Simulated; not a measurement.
# BaRu₂As₂: Eliashberg function

BaRu₂As₂ in the tetragonal space group I4/mmm; a = 4.144 Å and c = 12.048 Å. Computed with PBEsol: phonons by linear response on 4 × 4 × 4 wavevectors and couplings interpolated to a 20 × 20 × 20 mesh, at the computed lattice constants.

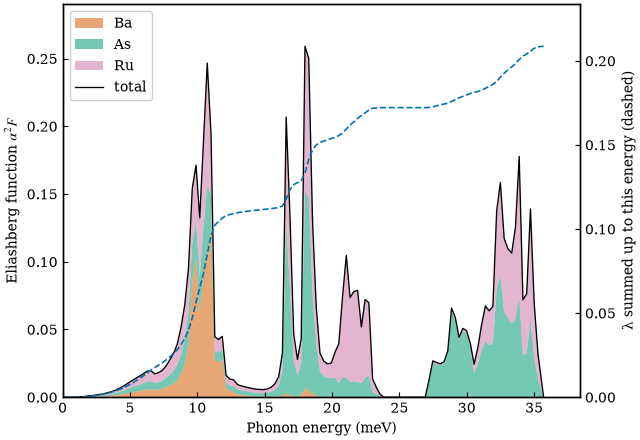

α²F counts the phonons at each energy, weighted by how strongly they scatter electrons at the Fermi level; λ is twice the integral of α²F(ω)/ω. The dashed line ends at λ = 0.21. Phonons under 11.6 meV supply half of it. Ru accounts for 40 % of λ. The logarithmic mean of the phonon energies, weighted by the coupling, is 13.8 meV. The density of states at the Fermi level is 0.80 per eV, spin and cell.

Run time: 4.8 min on 1 × NVIDIA GB200 with 16 threads of Arm Neoverse V2, shared host (DFPT phonons and electron-phonon coupling, PBEsol, BaAs2Ru2, 5 atoms, k-mesh 12×12×12, cutoff 420 eV, q-mesh 4×4×4, dense mesh 20×20×20).
